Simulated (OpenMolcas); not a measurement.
## Run report: Ni⁴⁺, multiconfigurational calculation

- system: Ni⁴⁺, among 6 point charges of −1 e at 1.73 Å, octahedron (Oh), whose field is part of the energies.
- method: state-averaged SS-CASPT2, IPEA shift 0.25, imaginary shift 0.1 hartree, closed shells 3s 3p correlated, active space 6 electrons in the shell 3d, basis ANO-RCC-VDZP, DKH2 scalar Hamiltonian, spin-orbit coupling by RASSI with atomic mean-field integrals (OpenMolcas)

**The input**
```
&GATEWAY
Coord
1

Ni 0.0 0.0 0.0
Basis=ANO-RCC-VDZP
Group=XYZ
NoMove
AngMom=0.0 0.0 0.0
AMFI
XField
3 Angstrom 0
1.730000 0.000000 0.000000 -1.000000
0.000000 1.730000 0.000000 -1.000000
0.000000 0.000000 1.730000 -1.000000
&SEWARD
&RASSCF
FileOrb=start.orb
Symmetry=1
Spin=5
nActEl=6 0 0
Inactive=3 6
Ras2=5 0
CIRoot=5 5 1
SDav=5
CIMx=300
Iter=120 100
PrWF=0.3
OrbListing=Nothing
MaxOrb=0
>>> COPY $Project.JobIph JOB001
&RASSCF
FileOrb=start.orb
Symmetry=1
Spin=3
nActEl=6 0 0
Inactive=3 6
Ras2=5 0
CIRoot=45 45 1
SDav=45
CIMx=300
Iter=120 100
PrWF=0.3
OrbListing=Nothing
MaxOrb=0
>>> COPY $Project.JobIph JOB002
&RASSCF
FileOrb=start.orb
Symmetry=1
Spin=1
nActEl=6 0 0
Inactive=3 6
Ras2=5 0
CIRoot=50 50 1
SDav=50
CIMx=300
Iter=120 100
PrWF=0.3
OrbListing=Nothing
MaxOrb=0
>>> COPY $Project.JobIph JOB003
&RASSI
NrOfJobIphs=3 5 45 50
1 2 3 4 5
1 2 3 4 5 6 7 8 9 10 11 12 13 14 15 16 17 18 19 20 21 22 23 24 25 26 27
28 29 30 31 32 33 34 35 36 37 38 39 40 41 42 43 44 45
1 2 3 4 5 6 7 8 9 10 11 12 13 14 15 16 17 18 19 20 21 22 23 24 25 26 27
28 29 30 31 32 33 34 35 36 37 38 39 40 41 42 43 44 45 46 47 48 49 50
IphNames
JOB001
JOB002
JOB003
EJob
SpinOrbit
DIPRint=1.0
SOCoupling=1000.0
Subsets=2
Property=9
'ANGMOM' 1 'ANGMOM' 2 'ANGMOM' 3 'MLTPL  1' 1 'MLTPL  1' 2 'MLTPL  1' 3
'AMFI' 1 'AMFI' 2 'AMFI' 3
SOProperty=3
'ANGMOM' 1 'ANGMOM' 2 'ANGMOM' 3
>>> COPY JOB001 $Project.JobIph
&CASPT2
Multistate=5 1 2 3 4 5
NoMult
Frozen=2 3
IPEA=0.25
Imaginary=0.1
MaxIter=60
WThr=0.0 0.3 0.05
PrWF=0.5
NoMix
>>> COPY JOB002 $Project.JobIph
&CASPT2
Multistate=45 1 2 3 4 5 6 7 8 9 10 11 12 13 14 15 16 17 18 19 20 21 22
23 24 25 26 27 28 29 30 31 32 33 34 35 36 37 38 39 40 41 42 43 44 45
NoMult
Frozen=2 3
IPEA=0.25
Imaginary=0.1
MaxIter=60
WThr=0.0 0.3 0.05
PrWF=0.5
NoMix
>>> COPY JOB003 $Project.JobIph
&CASPT2
Multistate=50 1 2 3 4 5 6 7 8 9 10 11 12 13 14 15 16 17 18 19 20 21 22
23 24 25 26 27 28 29 30 31 32 33 34 35 36 37 38 39 40 41 42 43 44 45 46
47 48 49 50
NoMult
Frozen=2 3
IPEA=0.25
Imaginary=0.1
MaxIter=60
WThr=0.0 0.3 0.05
PrWF=0.5
NoMix
```

The file start.orb holds starting orbitals from an earlier step. A driver script formed the levels outside the program, from RASSI's spin-orbit matrix and the CASPT2 energies (for multi-state variants, the effective Hamiltonian), averaged over the components of each term or state. The log and the time are those of the CASPT2 step.

Hardware: 1 thread of AMD EPYC (Zen 5), 16 GiB of memory available, shared host.

Launched with:
```bash
OMP_NUM_THREADS=1 MOLCAS_MEM=1689 MOLCAS_PROJECT=a pymolcas a.inp > a.log  # once for each step of the input, in one work folder
```

**Log (extracts)**
```
--- CASPT2 ---
Orbital specifications:
      -----------------------

      Symmetry species                           1   2
                                                ag  au
      Frozen orbitals                            2   3
      Inactive orbitals                          1   3
      Active orbitals                            5   0
      Secondary orbitals                         7  13
      Deleted orbitals                           0   0
      Number of basis functions                 15  19
Type of calculation                        SS-CASPT2
      Fock operator                              state-specific
      IPEA shift                                 0.25
      Real shift                                 0.00
      Imaginary shift                            0.10
      The input orbitals will be transformed to quasi-canonical
Reference energy:       -1522.3485025027
      E2 (Non-variational):      -0.2953642372
      Shift correction:          -0.0000521252
      E2 (Variational):          -0.2954163624
      Total energy:           -1522.6439188651
      Residual norm:              0.0000004445
      Reference weight:           0.96492
      Contributions to the CASPT2 correlation energy
      Active & Virtual Only:         -0.0848984346
      One Inactive Excited:          -0.1470982108
      Two Inactive Excited:          -0.0633675919
Reference energy:       -1522.3485025027
      E2 (Non-variational):      -0.2953641401
      Shift correction:          -0.0000521214
      E2 (Variational):          -0.2954162616
      Total energy:           -1522.6439187642
      Residual norm:              0.0000004440
      Reference weight:           0.96492
      Contributions to the CASPT2 correlation energy
      Active & Virtual Only:         -0.0848982465
      One Inactive Excited:          -0.1470982882
      Two Inactive Excited:          -0.0633676054
::    CASPT2 Root  1     Total energy:  -1522.64391887
::    CASPT2 Root  2     Total energy:  -1522.64391876
::    CASPT2 Root  3     Total energy:  -1522.64391887
::    CASPT2 Root  4     Total energy:  -1522.63219003
::    CASPT2 Root  5     Total energy:  -1522.63219133
--- CASPT2 ---
Orbital specifications:
      -----------------------

      Symmetry species                           1   2
                                                ag  au
      Frozen orbitals                            2   3
      Inactive orbitals                          1   3
      Active orbitals                            5   0
      Secondary orbitals                         7  13
      Deleted orbitals                           0   0
      Number of basis functions                 15  19
Type of calculation                        SS-CASPT2
      Fock operator                              state-specific
      IPEA shift                                 0.25
      Real shift                                 0.00
      Imaginary shift                            0.10
      The input orbitals will be transformed to quasi-canonical
Reference energy:       -1522.2187729196
      E2 (Non-variational):      -0.2987020646
      Shift correction:          -0.0000513810
      E2 (Variational):          -0.2987534456
      Total energy:           -1522.5175263652
      Residual norm:              0.0000001628
      Reference weight:           0.96475
      Contributions to the CASPT2 correlation energy
      Active & Virtual Only:         -0.0840606455
      One Inactive Excited:          -0.1561274001
      Two Inactive Excited:          -0.0585140190
Reference energy:       -1522.2187729196
      E2 (Non-variational):      -0.2991309814
      Shift correction:          -0.0000515342
      E2 (Variational):          -0.2991825156
      Total energy:           -1522.5179554352
      Residual norm:              0.0000001342
      Reference weight:           0.96465
      Contributions to the CASPT2 correlation energy
      Active & Virtual Only:         -0.0842006357
      One Inactive Excited:          -0.1563649352
      Two Inactive Excited:          -0.0585654104
::    CASPT2 Root  1     Total energy:  -1522.51752637
::    CASPT2 Root  2     Total energy:  -1522.51795544
::    CASPT2 Root  3     Total energy:  -1522.51791297
::    CASPT2 Root  4     Total energy:  -1522.51419971
::    CASPT2 Root  5     Total energy:  -1522.51442808
::    CASPT2 Root  6     Total energy:  -1522.51413087
::    CASPT2 Root  7     Total energy:  -1522.51172130
::    CASPT2 Root  8     Total energy:  -1522.51171920
::    CASPT2 Root  9     Total energy:  -1522.51188629
::    CASPT2 Root 10     Total energy:  -1522.50764341
::    CASPT2 Root 11     Total energy:  -1522.50739662
::    CASPT2 Root 12     Total energy:  -1522.51469320
::    CASPT2 Root 13     Total energy:  -1522.51462339
::    CASPT2 Root 14     Total energy:  -1522.51461788
::    CASPT2 Root 15     Total energy:  -1522.50203372
::    CASPT2 Root 16     Total energy:  -1522.50208178
::    CASPT2 Root 17     Total energy:  -1522.50203892
::    CASPT2 Root 18     Total energy:  -1522.49826875
::    CASPT2 Root 19     Total energy:  -1522.49809304
::    CASPT2 Root 20     Total energy:  -1522.49928022
::    CASPT2 Root 21     Total energy:  -1522.49969643
::    CASPT2 Root 22     Total energy:  -1522.48767734
::    CASPT2 Root 23     Total energy:  -1522.48767492
::    CASPT2 Root 24     Total energy:  -1522.48767901
::    CASPT2 Root 25     Total energy:  -1522.48056755
::    CASPT2 Root 26     Total energy:  -1522.48065985
::    CASPT2 Root 27     Total energy:  -1522.47618450
::    CASPT2 Root 28     Total energy:  -1522.47579883
::    CASPT2 Root 29     Total energy:  -1522.47579830
::    CASPT2 Root 30     Total energy:  -1522.47568153
--- CASPT2 ---
Orbital specifications:
      -----------------------

      Symmetry species                           1   2
                                                ag  au
      Frozen orbitals                            2   3
      Inactive orbitals                          1   3
      Active orbitals                            5   0
      Secondary orbitals                         7  13
      Deleted orbitals                           0   0
      Number of basis functions                 15  19
Type of calculation                        SS-CASPT2
      Fock operator                              state-specific
      IPEA shift                                 0.25
      Real shift                                 0.00
      Imaginary shift                            0.10
      The input orbitals will be transformed to quasi-canonical
Reference energy:       -1522.1593981842
      E2 (Non-variational):      -0.2944441768
      Shift correction:          -0.0000469515
      E2 (Variational):          -0.2944911284
      Total energy:           -1522.4538893126
      Residual norm:              0.0000000577
      Reference weight:           0.96629
      Contributions to the CASPT2 correlation energy
      Active & Virtual Only:         -0.0825591840
      One Inactive Excited:          -0.1533211738
      Two Inactive Excited:          -0.0585638190
Reference energy:       -1522.1547430598
      E2 (Non-variational):      -0.2968706311
      Shift correction:          -0.0000490394
      E2 (Variational):          -0.2969196705
      Total energy:           -1522.4516627302
      Residual norm:              0.0000001044
      Reference weight:           0.96550
      Contributions to the CASPT2 correlation energy
      Active & Virtual Only:         -0.0826600240
      One Inactive Excited:          -0.1577237944
      Two Inactive Excited:          -0.0564868127
::    CASPT2 Root  1     Total energy:  -1522.45388931
::    CASPT2 Root  2     Total energy:  -1522.45166273
::    CASPT2 Root  3     Total energy:  -1522.45189944
::    CASPT2 Root  4     Total energy:  -1522.45215427
::    CASPT2 Root  5     Total energy:  -1522.44933952
::    CASPT2 Root  6     Total energy:  -1522.44935220
::    CASPT2 Root  7     Total energy:  -1522.44934121
::    CASPT2 Root  8     Total energy:  -1522.44378918
::    CASPT2 Root  9     Total energy:  -1522.44369944
::    CASPT2 Root 10     Total energy:  -1522.44237393
::    CASPT2 Root 11     Total energy:  -1522.44063710
::    CASPT2 Root 12     Total energy:  -1522.44064592
::    CASPT2 Root 13     Total energy:  -1522.44019370
::    CASPT2 Root 14     Total energy:  -1522.44611425
::    CASPT2 Root 15     Total energy:  -1522.44290410
::    CASPT2 Root 16     Total energy:  -1522.44256442
::    CASPT2 Root 17     Total energy:  -1522.44297140
::    CASPT2 Root 18     Total energy:  -1522.43876875
::    CASPT2 Root 19     Total energy:  -1522.43871138
::    CASPT2 Root 20     Total energy:  -1522.43177142
::    CASPT2 Root 21     Total energy:  -1522.43180326
::    CASPT2 Root 22     Total energy:  -1522.43171259
::    CASPT2 Root 23     Total energy:  -1522.41608483
::    CASPT2 Root 24     Total energy:  -1522.41651238
::    CASPT2 Root 25     Total energy:  -1522.41665422
::    CASPT2 Root 26     Total energy:  -1522.41657110
::    CASPT2 Root 27     Total energy:  -1522.40496704
::    CASPT2 Root 28     Total energy:  -1522.40497033
::    CASPT2 Root 29     Total energy:  -1522.36769743
::    CASPT2 Root 30     Total energy:  -1522.36491890
```

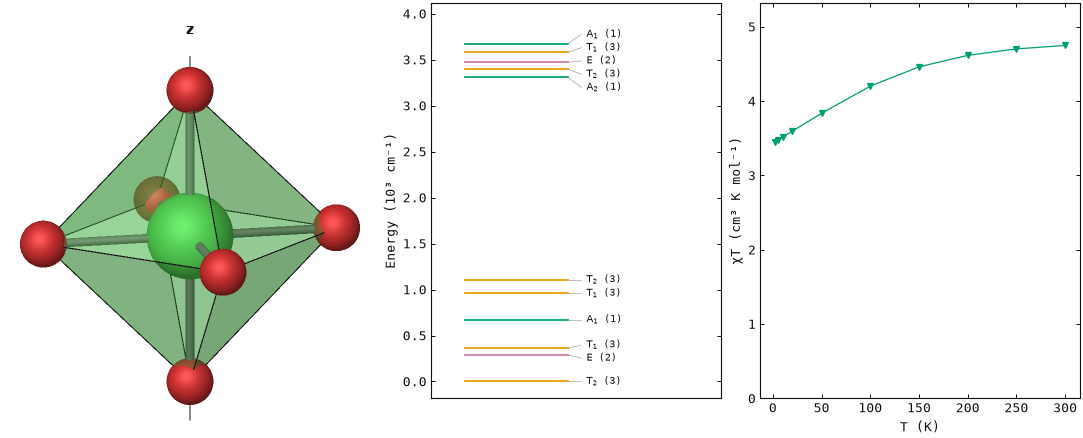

**Figure 1.** Ni⁴⁺ (3d⁶) among 6 point charges of −1 e at 1.73 Å, arranged as: octahedron (Oh), with its levels and susceptibility. Labels give the representation in O, Td, D4 or D3 as the site allows (double group for half-integer spin) where it could be assigned and, in brackets, the degeneracy; spin-free states, where drawn, share the zero of the spin-orbit levels. Powder susceptibility by Van Vleck's formula. The ground level is T₂, 3-fold degenerate, 100 % from states of spin multiplicity 5. The next level lies at 291 cm⁻¹ (E). χT is 3.45 cm³ K mol⁻¹ at 2 K and 4.75 at 300 K, an effective moment of 6.16 μB.

**Results in brief**

- outcome: converged; degenerate states are split by up to 452 cm⁻¹
- energy of the lowest spin-free term: −1522.64392 hartree
- energy of the lowest spin-orbit level: −1522.64752 hartree
- CASPT2 correlation energy: −0.2954 hartree
- largest spread among components of a term: 452.1 cm⁻¹
- lowest reference weight: 0.955
- wall time: 4.4 s

**Notes**

The components of ³T1, which symmetry makes degenerate, are split by 452 cm⁻¹ in CASPT2, and those of 13 more by over 50 cm⁻¹. This is an artefact; the levels of such states rest on averages and are uncertain by about as much. Caveats: point charges lack covalency, field too small at true ligand charges; small active space favours high spin, ground spin may be wrong.
